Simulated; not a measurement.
# Atomic motion in the optical modes of GaSe

GaSe (space group R3m, No. 160), a = 3.715 Å and c = 23.449 Å. The arrows show how the atoms move in three of the vibrations at the zone centre; half a period later all arrows turn round. Modes computed with LDA by linear response (a plane-wave cutoff of 420 eV and 9 × 9 × 9 k-points), at the computed lattice constants.

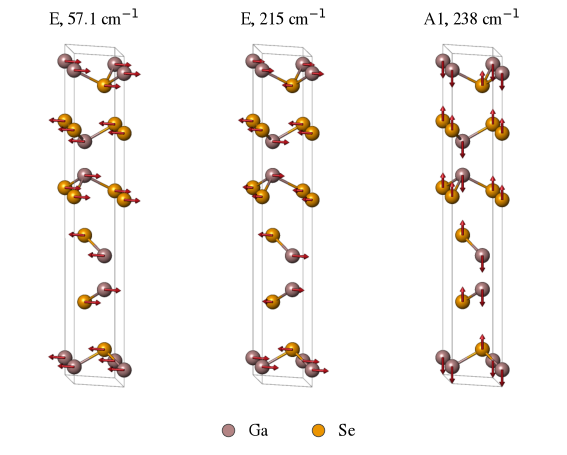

- The E mode at 57.1 cm⁻¹ is twofold, so the motion can also point elsewhere; in it Se has 52 % of the kinetic energy.
- The E mode at 215 cm⁻¹ is twofold, so the motion can also point elsewhere; in it Ga has 53 % of the kinetic energy.
- The A1 mode at 238 cm⁻¹: Ga has 53 % of the kinetic energy.

The run (DFPT phonons, LDA, GaSe, 4 atoms, k-mesh 9×9×9, cutoff 420 eV) took 71 s on 8 threads of AMD EPYC 9R45 (Zen 5), shared host.
